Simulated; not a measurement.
# Run report: C2H4NSi (charge +1), single-point calculation

System: C2H4NSi, charge +1.
Method: RKS B3LYP-D4/def2-TZVPP.

The geometry comes from this level: PBE0-D4/def2-TZVP.

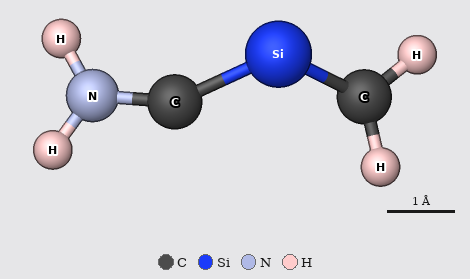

The structure (ball-and-stick view, seen on its broad side). Bond lengths as drawn: C–H 1.09 Å, C–N 1.26 Å, C–Si 1.73 to 1.74 Å and H–N 1.02 Å.

Input
```yaml
crystal:
  periodic: [false, false, false]
  atoms:
    - {symbol: C, position_ang: [0.522013, 1.839651, 0.722884]}
    - {symbol: C, position_ang: [0.017019, -0.921706, -0.235427]}
    - {symbol: Si, position_ang: [0.154761, 0.178607, 1.097713]}
    - {symbol: N, position_ang: [-0.615508, -1.809026, -0.876766]}
    - {symbol: H, position_ang: [1.423986, 2.076012, 0.160373]}
    - {symbol: H, position_ang: [0.121450, 2.656310, 1.318988]}
    - {symbol: H, position_ang: [-0.175285, -2.284392, -1.665163]}
    - {symbol: H, position_ang: [-1.573784, -2.090856, -0.673190]}
basis:
  gaussian: {orbitals: def2-TZVPP}
total_charge: 1
hamiltonian: {xc: {name: B3LYP}, dispersion: d4}
```

Command:
```bash
dft run in.yaml --threads 2 --pin off --events-out ev --progress --plain --max-ram 4352MiB
```

Log
```
Functional definition: B3LYP
  name "B3LYP"
  cite "Stephens, Devlin, Chabalowski & Frisch, J. Phys. Chem. 98, 11623 (1994) doi:10.1021/j100096a001"
  cite "Becke, Phys. Rev. A 38, 3098 (1988) doi:10.1103/PhysRevA.38.3098"
  cite "Lee, Yang & Parr, Phys. Rev. B 37, 785 (1988) doi:10.1103/PhysRevB.37.785"
  cite "Vosko, Wilk & Nusair, Can. J. Phys. 58, 1200 (1980) doi:10.1139/p80-159"
  parameter a0 = 0.2
  parameter ax = 0.72
  parameter ac = 0.81
  exchange = (1 - a0 - ax)*slater_x + ax*b88_x + a0*exact_x
  correlation = (1 - ac)*vwn_rpa_c + ac*lyp_c
1042 factors; their error is unknown
mean field evaluation 1: about -11472.9592 eV, gradient 1.0e2 eV
mean field evaluation 2: about -11423.1258 eV, gradient 1.6e2 eV
mean field evaluation 4: about -11493.0871 eV, gradient 3.7e1 eV
mean field evaluation 8: about -11497.7927 eV, gradient 3.3e-1 eV
mean field evaluation 16: about -11497.8055 eV, gradient 3.4e-4 eV
mean field -11497.80550347 eV, -422.5365587599 hartree, gradient 2.7e-5 eV, S^2 0.000000; 0 other end points of the search recorded, 0 dependent functions left out
reference -11497.80574605 eV, -422.5365676747 hartree; 18, 18 occupied and 173, 173 virtual orbitals, 1042 factors
Total energy: -11498.01857792 eV, -422.5443891016 hartree
```

Key numbers

| quantity | value |
| --- | --- |
| outcome | converged |
| total energy | −11498.0186 eV |
| mean-field energy | −11497.8057 eV |
| dispersion energy | −0.2128 eV |
| SCF solution under orbital rotations | stable |
| hardware | 2 threads of Intel Xeon @ 2.50GHz, 11 GiB of memory available, shared host |
| wall time | 4.3 s (CPU time 8.1 s) |
| peak memory | 0.39 GiB |
